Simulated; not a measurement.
# The band structure of MoTe₂, by element

A single layer of MoTe₂ with a hexagonal cell, 3.6 Å from its lowest to its highest nuclei, with a = 3.518 Å in the plane. Computed with PBE and spin–orbit coupling (a plane-wave cutoff of 420 eV and 6 × 6 × 1 k-points). The size of the dots shows how much of each state lies on each element, as shares of the weight projected on atoms.

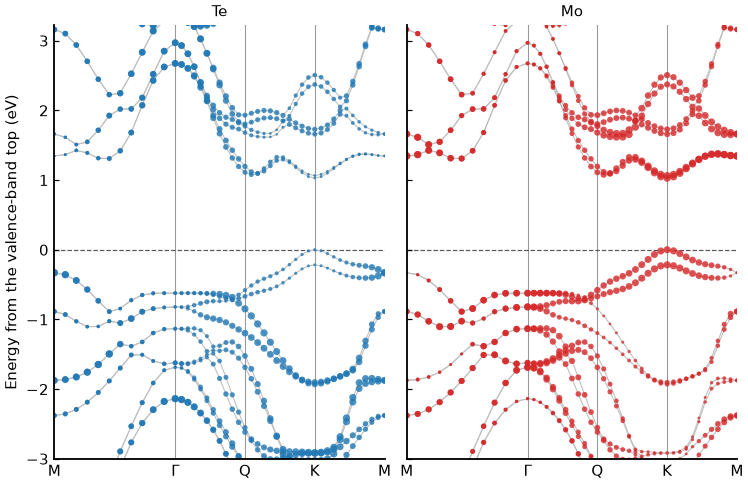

At the valence-band top, at K, 84 % of the weight lies on Mo and 16 % on Te. At the conduction-band bottom, at K, 89 % of the weight lies on Mo and 11 % on Te. Both band edges lie at K on this path. The smallest gap on the path, 1.03 eV, is a vertical one to within 0.01 eV. Gaps from PBE tend to fall short of measured ones, often by a third or more.

Run time: 49 s on 4 threads of Arm Neoverse V1, shared host (SCF, fields at the nuclei and bands, PBE, spin-orbit, Te2Mo, 3 atoms, k-mesh 6×6×1, cutoff 420 eV).
